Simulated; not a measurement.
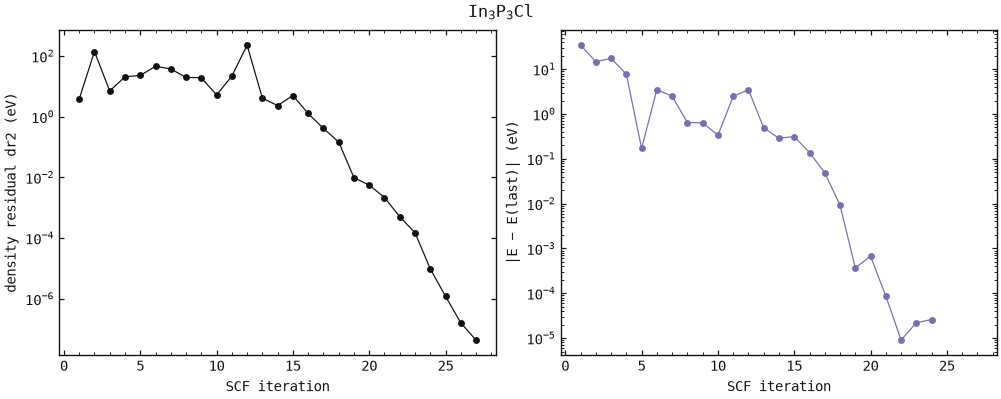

The plot shows the SCF iterations of a calculation: density residual dr2, distance of the Harris–Foulkes energy from its last value. Energy differences below 3 × 10⁻⁶ eV aren't drawn.

In$_{3}$P$_{3}$Cl (slab, 7 atoms in the cell), run with an electronic-structure code.

```
crystal:
  lattice:
    - [3.8601906163, 0.0, 0.0]
    - [-1.9300953081, 3.3430231371, 0.0]
    - [0.0, 0.0, 26.8795810997]
  atoms:
    - { symbol: P, position: [0.3333333333, 0.6666666667, 0.3162251662] }
    - { symbol: In, position: [0.6666666667, 0.3333333333, 0.3748539154] }
    - { symbol: P, position: [0.0, 0.0, 0.4334826646] }
    - { symbol: In, position: [0.3333333333, 0.6666666667, 0.490363358] }
    - { symbol: P, position: [0.6666666667, 0.3333333333, 0.5556508355] }
    - { symbol: In, position: [0.0, 0.0, 0.6043376622] }
    - { symbol: Cl, position: [0.0, 0.0, 0.6899470049] }
basis:
  ecutwfc: 420
kpoints:
  mp_grid: { grid: [9, 9, 1] }
hamiltonian:
  xc: pbesol
  hubbard: { sites: [{ species: P, l: p, u_eff: 40.0 }] }
scf:
  occupations: { method: gaussian, width: 0.1 }
  max_iter: 60
output:
  forces: true
  eigenvalues: true
efield:
  axis: 3
  dipole_correction: true
  ramp_width: 0.04
```

Run as:
```bash
dft run input.yaml --threads 2 --pin off --max-ram 5120MiB --backend cpu --events-out ev --progress --plain --runs-dir out
```

**Did the calculation converge?**

The run converged; it took 27 iterations. The residual falls unevenly and jumps up by a factor of two or more 5 times on the way down, most sharply at step 2 (by a factor of about 40). From the first spectrum the program read the system as an insulator and chose the LDOS preconditioner.

**Is anything amiss with this input?**

The input holds a fault (an enormous or negative U). The SCF closed all the same, which doesn't make the results meaningful for the real system.

Timing: the run behind this (7 atoms in its input) took 55 s on 2 threads of AMD EPYC 7571, with a peak memory of 0.67 GiB. The host was shared with other jobs. The program was a development build.
